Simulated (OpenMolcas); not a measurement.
# Cu³⁺: multiconfigurational calculation

System: Cu³⁺, among 6 point charges of −2.2 e at 1.91 Å, octahedron (Oh), whose field is part of the energies.
Method: state-averaged CASSCF, active space 8 electrons in the shell 3d, basis ANO-RCC-VDZP, DKH2 scalar Hamiltonian, spin-orbit coupling by RASSI with atomic mean-field integrals (OpenMolcas).

**The input**
```
&GATEWAY
Coord
1

Cu 0.0 0.0 0.0
Basis=ANO-RCC-VDZP
Group=XYZ
NoMove
AngMom=0.0 0.0 0.0
AMFI
XField
3 Angstrom 0
1.910000 0.000000 0.000000 -2.200000
0.000000 1.910000 0.000000 -2.200000
0.000000 0.000000 1.910000 -2.200000
&SEWARD
&RASSCF
FileOrb=start.orb
Symmetry=1
Spin=3
nActEl=8 0 0
Inactive=3 6
Ras2=5 0
CIRoot=10 10 1
SDav=10
CIMx=300
Iter=120 100
PrWF=0.3
OrbListing=Nothing
MaxOrb=0
>>> COPY $Project.JobIph JOB001
&RASSCF
FileOrb=start.orb
Symmetry=1
Spin=1
nActEl=8 0 0
Inactive=3 6
Ras2=5 0
CIRoot=15 15 1
SDav=15
CIMx=300
Iter=120 100
PrWF=0.3
OrbListing=Nothing
MaxOrb=0
>>> COPY $Project.JobIph JOB002
&RASSI
NrOfJobIphs=2 10 15
1 2 3 4 5 6 7 8 9 10
1 2 3 4 5 6 7 8 9 10 11 12 13 14 15
IphNames
JOB001
JOB002
EJob
SpinOrbit
DIPRint=1.0
SOCoupling=1000.0
Subsets=2
Property=9
'ANGMOM' 1 'ANGMOM' 2 'ANGMOM' 3 'MLTPL  1' 1 'MLTPL  1' 2 'MLTPL  1' 3
'AMFI' 1 'AMFI' 2 'AMFI' 3
SOProperty=3
'ANGMOM' 1 'ANGMOM' 2 'ANGMOM' 3
```

The file start.orb holds starting orbitals from an earlier step. A driver script formed the levels outside the program, from RASSI's spin-orbit matrix and the active-space energies, averaged over the components of each term or state.

Hardware: 1 thread of Intel Xeon @ 2.90GHz (Ice Lake), 64 GiB of memory available, shared host.

Command:
```bash
OMP_NUM_THREADS=1 MOLCAS_MEM=1689 MOLCAS_PROJECT=a pymolcas a.inp > a.log  # once for each step of the input, in one work folder
```

**Output (extracts)**
```
--- SEWARD ---
Basis set label: CU.ANO-RCC...5S4P2D1F.

      Electronic valence basis set:
      ------------------
      Associated Effective Charge  29.000000 au
      Associated Actual Charge     29.000000 au
      Nuclear Model: Point charge

      Shell  nPrim  nBasis  Cartesian Spherical Contaminant
         s      21       5        X
         p      15       4        X
         d      10       2                 X
         f       6       1                 X
                  Relativistic Douglas-Kroll-Hess integrals:
                    - DKH order of Hamiltonian: 2
                    - DKH order of Properties : 0
                  Atomic mean-field integrals
--- RASSCF ---
Wave function specifications:
      -----------------------------

      Number of closed shell electrons          18
      Number of electrons in active shells       8
      Max number of holes in RAS1 space          0
      Max nr of electrons in RAS3 space          0
      Number of inactive orbitals                9
      Number of active orbitals                  5
      Number of secondary orbitals              20
      Spin quantum number                      1.0
      State symmetry                             1
Orbital specifications:
      -----------------------

      Symmetry species                           1   2
                                                ag  au
      Frozen orbitals                            0   0
      Inactive orbitals                          3   6
      Active orbitals                            5   0
      RAS1 orbitals                              0   0
      RAS2 orbitals                              5   0
      RAS3 orbitals                              0   0
      Secondary orbitals                         7  13
      Deleted orbitals                           0   0
      Number of basis functions                 15  19
      Number of CSFs                            10
      Number of root(s) required                10
      Iter CI   SX   CI       RASSCF       Energy    max ROT     max BLB   max BLB  Level Ln srch  Step   QN
          iter iter root      energy       change     param      element    value   shift minimum  type update
 Nr of preliminary CI iterations:   1
      Total energies have been shifted. Add                -1000.00 au
        1   1    6    0  -661.44948227    0.00E+00  -1.52E-01*   6  13 1  7.84E-01*  0.00   0.00    SX    NO
        2   1    6    0  -661.74949440   -3.00E-01* -7.29E-02    4  10 2  4.84E-01*  0.38   0.00    SX    NO
        3   1    6    0  -661.82259839   -7.31E-02* -4.95E-02    5  11 2 -2.29E-01*  0.03   0.00    SX    NO
        4   1    6    0  -661.83697382   -1.44E-02*  3.73E-02    4  10 2  1.78E-01*  0.25   0.00    SX    NO
        5   1    5    0  -661.84830004   -1.13E-02* -1.42E-02    4  10 2 -1.27E-01*  0.08   0.59    LS   YES
        6   1    5    0  -661.85860494   -1.03E-02* -1.05E-03    5  11 2 -9.95E-03*  0.14   1.07    QN   YES
        7   1    4    0  -661.85865116   -4.62E-05* -8.66E-05    4  10 2 -4.42E-04*  0.15   1.03    QN   YES
        8   1    3    0  -661.85865134   -1.72E-07*  2.41E-05    5  12 1 -8.36E-05   0.15   1.22    QN   YES
        9   1    3    0  -661.85865135   -9.59E-09   1.33E-06    4  10 2  1.20E-05   0.15   1.04    QN   YES
      Convergence after  9 iterations
       10   1    3    0  -661.85865135   -6.28E-11   1.33E-06    6  12 2  1.82E-06   0.15   1.04    QN   YES
      Natural orbitals and occupation numbers for root  1
      sym 1:   2.000000   2.000000   1.000000   2.000000   1.000000
      Natural orbitals and occupation numbers for root  2
      sym 1:   1.739784   1.260216   1.739784   2.000000   1.260216
      Natural orbitals and occupation numbers for root  3
      sym 1:   2.000000   1.947805   1.052195   1.052195   1.947805
::    RASSCF root number  1 Total energy:  -1661.90935580
::    RASSCF root number  2 Total energy:  -1661.89220183
::    RASSCF root number  3 Total energy:  -1661.89220183
::    RASSCF root number  4 Total energy:  -1661.89220183
::    RASSCF root number  5 Total energy:  -1661.87877686
::    RASSCF root number  6 Total energy:  -1661.87877686
::    RASSCF root number  7 Total energy:  -1661.87877686
::    RASSCF root number  8 Total energy:  -1661.78807386
::    RASSCF root number  9 Total energy:  -1661.78807386
::    RASSCF root number 10 Total energy:  -1661.78807386
--- RASSCF ---
Wave function specifications:
      -----------------------------

      Number of closed shell electrons          18
      Number of electrons in active shells       8
      Max number of holes in RAS1 space          0
      Max nr of electrons in RAS3 space          0
      Number of inactive orbitals                9
      Number of active orbitals                  5
      Number of secondary orbitals              20
      Spin quantum number                      0.0
      State symmetry                             1
Orbital specifications:
      -----------------------

      Symmetry species                           1   2
                                                ag  au
      Frozen orbitals                            0   0
      Inactive orbitals                          3   6
      Active orbitals                            5   0
      RAS1 orbitals                              0   0
      RAS2 orbitals                              5   0
      RAS3 orbitals                              0   0
      Secondary orbitals                         7  13
      Deleted orbitals                           0   0
      Number of basis functions                 15  19
      Number of CSFs                            15
      Number of root(s) required                15
      Iter CI   SX   CI       RASSCF       Energy    max ROT     max BLB   max BLB  Level Ln srch  Step   QN
          iter iter root      energy       change     param      element    value   shift minimum  type update
 Nr of preliminary CI iterations:   1
      Total energies have been shifted. Add                -1000.00 au
        1   1    3    0  -661.76203157    0.00E+00   3.12E-03    4  11 1 -1.24E-02*  0.15   0.00    SX    NO
        2   1    5    0  -661.76212310   -9.15E-05*  1.74E-03    6  10 2 -1.04E-02*  0.14   0.00    SX    NO
        3   1    5    0  -661.76214537   -2.23E-05* -1.44E-03    6  10 2  6.22E-03*  0.14   0.00    SX    NO
        4   1    5    0  -661.76215764   -1.23E-05* -1.08E-03    6  10 2 -5.03E-03*  0.14   0.00    SX    NO
        5   1    5    0  -661.76216465   -7.01E-06* -4.65E-04    6  10 2  3.79E-03*  0.14   0.57    LS   YES
        6   1    3    0  -661.76217451   -9.86E-06* -3.02E-06    6  10 2 -2.31E-05   0.14   1.00    QN   YES
        7   1    3    0  -661.76217451   -5.87E-10  -4.60E-07    6  10 2 -5.45E-06   0.14   1.19    QN   YES
      Convergence after  7 iterations
        8   1    3    0  -661.76217451   -1.61E-11  -4.60E-07    4  11 1  4.29E-08   0.14   1.19    QN   YES
      Natural orbitals and occupation numbers for root  1
      sym 1:   1.808016   1.999648   1.184116   1.824104   1.184116
      Natural orbitals and occupation numbers for root  2
      sym 1:   1.946496   1.754864   1.184116   1.930408   1.184116
      Natural orbitals and occupation numbers for root  3
      sym 1:   1.564876   1.330135   1.445081   1.691497   1.968411
::    RASSCF root number  1 Total energy:  -1661.81551583
::    RASSCF root number  2 Total energy:  -1661.81551583
::    RASSCF root number  3 Total energy:  -1661.80351277
::    RASSCF root number  4 Total energy:  -1661.80351277
::    RASSCF root number  5 Total energy:  -1661.80351277
::    RASSCF root number  6 Total energy:  -1661.76617330
::    RASSCF root number  7 Total energy:  -1661.76242021
::    RASSCF root number  8 Total energy:  -1661.76242021
::    RASSCF root number  9 Total energy:  -1661.76242021
::    RASSCF root number 10 Total energy:  -1661.75584135
::    RASSCF root number 11 Total energy:  -1661.75584135
::    RASSCF root number 12 Total energy:  -1661.75244894
::    RASSCF root number 13 Total energy:  -1661.75244894
::    RASSCF root number 14 Total energy:  -1661.75244894
::    RASSCF root number 15 Total energy:  -1661.56858426
--- RASSI ---
SPIN-FREE ENERGIES:
  (Shifted by EMIN (a.u.) =      -1661.9093558002)

 SF State       Relative EMIN(au)   Rel lowest level(eV)    D:o, cm**(-1)      L_eff

     1             0.0000000000        0.0000000000              0.0000         3.0
     2             0.0171539713        0.4667833377           3764.8615         3.0
     3             0.0171539713        0.4667833377           3764.8615         3.0
     4             0.0171539713        0.4667833377           3764.8615         3.0
     5             0.0305789356        0.8320952289           6711.3006         3.0
     6             0.0305789356        0.8320952289           6711.3006         3.0
     7             0.0305789356        0.8320952289           6711.3006         3.0
    11             0.0938399744        2.5535157899          20595.4938         2.2
    12             0.0938399744        2.5535157899          20595.4938         2.2
    13             0.1058430311        2.8801355996          23229.8602         2.1
    14             0.1058430311        2.8801355996          23229.8602         2.1
    15             0.1058430311        2.8801355996          23229.8602         2.1
    10             0.1212819404        3.3002497255          26618.3092         1.0
     8             0.1212819404        3.3002497255          26618.3092         1.0
     9             0.1212819404        3.3002497255          26618.3092         1.0
    16             0.1431824995        3.8961942982          31424.9263         4.0
    17             0.1469355892        3.9983210714          32248.6343         4.0
    18             0.1469355892        3.9983210714          32248.6343         4.0
    19             0.1469355892        3.9983210714          32248.6343         4.0
    20             0.1535144501        4.1773409971          33692.5274         3.9
    21             0.1535144501        4.1773409971          33692.5274         3.9
    22             0.1569068571        4.2696530924          34437.0746         4.0
    23             0.1569068571        4.2696530924          34437.0746         4.0
    24             0.1569068571        4.2696530924          34437.0746         4.0
    25             0.3407715362        9.2728658938          74790.7073         0.1
     Dipole printing threshold changed to   1.00000000E+00
Eigenvalues of complex Hamiltonian:
   -----------------------------------
  (Shifted by EMIN (a.u.) =      -1661.9093558002)

 SO State       Relative EMIN(au)   Rel lowest level(eV)    D:o, cm**(-1)     J-value

     1            -0.0020324972        0.0000000000              0.0000         2.8
     2            -0.0020324972        0.0000000000              0.0000         3.1
     3            -0.0020324972        0.0000000000              0.0000         2.8
     4             0.0133330218        0.4181170717           3372.3416         3.3
     5             0.0133330218        0.4181170717           3372.3416         2.8
     6             0.0146284419        0.4533672493           3656.6535         3.0
     7             0.0146284419        0.4533672493           3656.6535         3.2
     8             0.0146284419        0.4533672493           3656.6535         2.7
     9             0.0187660292        0.5659567347           4564.7489         2.3
    10             0.0187660292        0.5659567347           4564.7489         2.3
    11             0.0187660292        0.5659567347           4564.7489         2.3
    12             0.0192764956        0.5798472334           4676.7833         2.4
    13             0.0240336350        0.7092955915           5720.8548         3.2
    14             0.0287053942        0.8364206348           6746.1874         2.6
    15             0.0287053942        0.8364206348           6746.1874         2.6
    16             0.0287053942        0.8364206348           6746.1874         2.6
    17             0.0346191235        0.9973414085           8044.1010         2.1
    18             0.0346191235        0.9973414085           8044.1010         2.1
    19             0.0346191235        0.9973414085           8044.1010         1.8
    20             0.0355846196        1.0236138949           8256.0028         2.1
    21             0.0355846196        1.0236138949           8256.0028         1.4
    22             0.0933909479        2.5966042222          20943.0254         1.5
    23             0.0933909479        2.5966042222          20943.0254         1.9
    24             0.1036877757        2.8767951791          23202.9179         1.5
    25             0.1036877757        2.8767951790          23202.9179         1.6
    26             0.1036877757        2.8767951790          23202.9179         1.7
    27             0.1203249678        3.3295162402          26854.3595         1.1
    28             0.1203249678        3.3295162402          26854.3595         2.0
    29             0.1217857656        3.3692665739          27174.9676         1.1
    30             0.1217857656        3.3692665739          27174.9676         1.8
    31             0.1217857656        3.3692665739          27174.9676         1.8
    32             0.1234126181        3.4135354854          27532.0204         0.7
    33             0.1234126181        3.4135354854          27532.0204         1.0
    34             0.1234126181        3.4135354854          27532.0204         0.6
    35             0.1250257266        3.4574304052          27886.0568         0.1
    36             0.1433489202        3.9560299030          31907.5330         3.2
    37             0.1470814581        4.0575974320          32726.7304         3.8
    38             0.1470814581        4.0575974320          32726.7304         3.5
    39             0.1470814581        4.0575974320          32726.7304         2.1
    40             0.1537357149        4.2386689839          34187.1709         3.3
    41             0.1537357149        4.2386689839          34187.1709         2.8
Weights of the five most important spin-orbit-free states for each spin-orbit state.

 SO State  Total energy (au)           Spin-free states, spin, and weights
 -------------------------------------------------------------------------------------------------------
    1        -0.002032       1 1.0  0.9104    4 1.0  0.0420    2 1.0  0.0365    3 1.0  0.0088    7 1.0  0.0007
    2        -0.002032       1 1.0  0.9104    3 1.0  0.0422    2 1.0  0.0327    4 1.0  0.0123    6 1.0  0.0006
    3        -0.002032       1 1.0  0.9104    3 1.0  0.0362    4 1.0  0.0330    2 1.0  0.0181    5 1.0  0.0006
    4         0.013333       4 1.0  0.4455    2 1.0  0.3352    3 1.0  0.1093    6 1.0  0.0444    5 1.0  0.0429
    5         0.013333       3 1.0  0.4841    2 1.0  0.2581    4 1.0  0.1478    7 1.0  0.0513    5 1.0  0.0292
    6         0.014628       4 1.0  0.4433    3 1.0  0.3364    2 1.0  0.1193    7 1.0  0.0445    6 1.0  0.0313
    7         0.014628       4 1.0  0.4467    2 1.0  0.3331    3 1.0  0.1192    7 1.0  0.0386    6 1.0  0.0343
    8         0.014628       2 1.0  0.4467    3 1.0  0.4434    5 1.0  0.0485    6 1.0  0.0346    7 1.0  0.0171
    9         0.018766       4 1.0  0.4215    3 1.0  0.2531    2 1.0  0.1752    1 1.0  0.0867    7 1.0  0.0228
   10         0.018766       2 1.0  0.3129    4 1.0  0.3066    3 1.0  0.2303    1 1.0  0.0867    6 1.0  0.0243
   11         0.018766       3 1.0  0.3664    2 1.0  0.3618    4 1.0  0.1217    1 1.0  0.0867    5 1.0  0.0264
   12         0.019276       4 1.0  0.3333    2 1.0  0.3333    3 1.0  0.3333    1 1.0  0.0000    7 1.0  0.0000
```

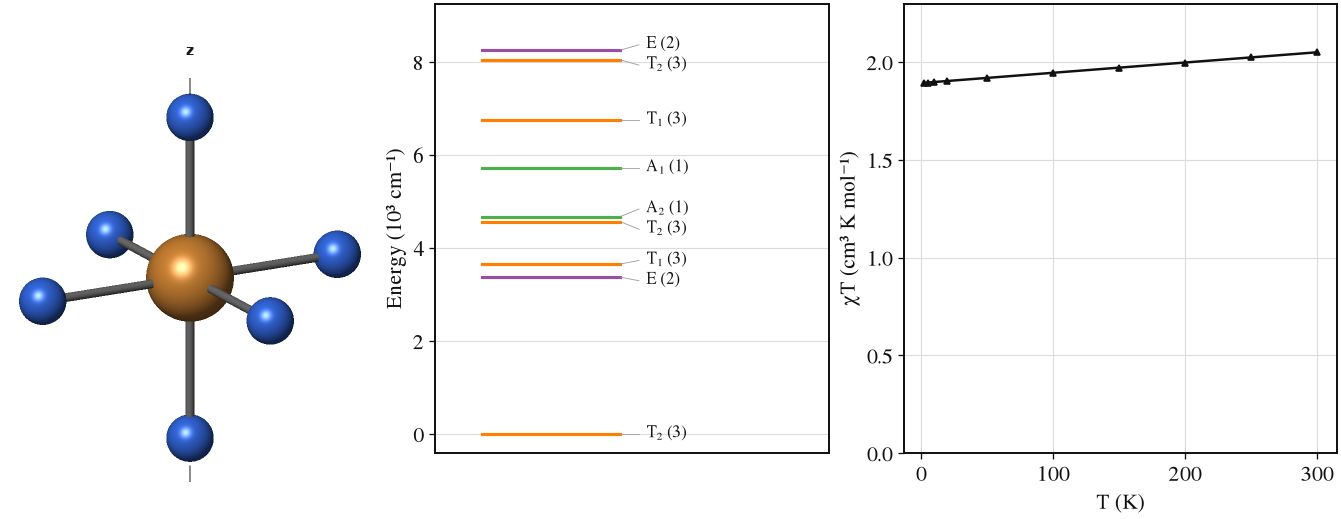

Fig. 1: Cu³⁺ (3d⁸) among 6 point charges of −2.2 e at 1.91 Å, arranged as: octahedron (Oh), with its levels and susceptibility. Labels give the representation in O, Td, D4 or D3 as the site allows (double group for half-integer spin) where it could be assigned and, in brackets, the degeneracy; spin-free states, where drawn, share the zero of the spin-orbit levels. Powder susceptibility by Van Vleck's formula. The ground level is T₂, 3-fold degenerate, 100 % from states of spin multiplicity 3. The next level lies at 3,370 cm⁻¹ (E). χT is 1.89 cm³ K mol⁻¹ at 2 K and 2.05 at 300 K, an effective moment of 4.05 μB.

**Key numbers**

- outcome: converged
- energy of the lowest spin-free term: −1661.90936 hartree
- energy of the lowest spin-orbit level: −1661.91139 hartree
- largest spread among components of a term: 0.0 cm⁻¹
- wall time: 5.5 s

**Remarks**

Without dynamic correlation the splittings between terms come out too large, often by 20 to 50 %. Limits: point charges lack covalency, field too small at true ligand charges.
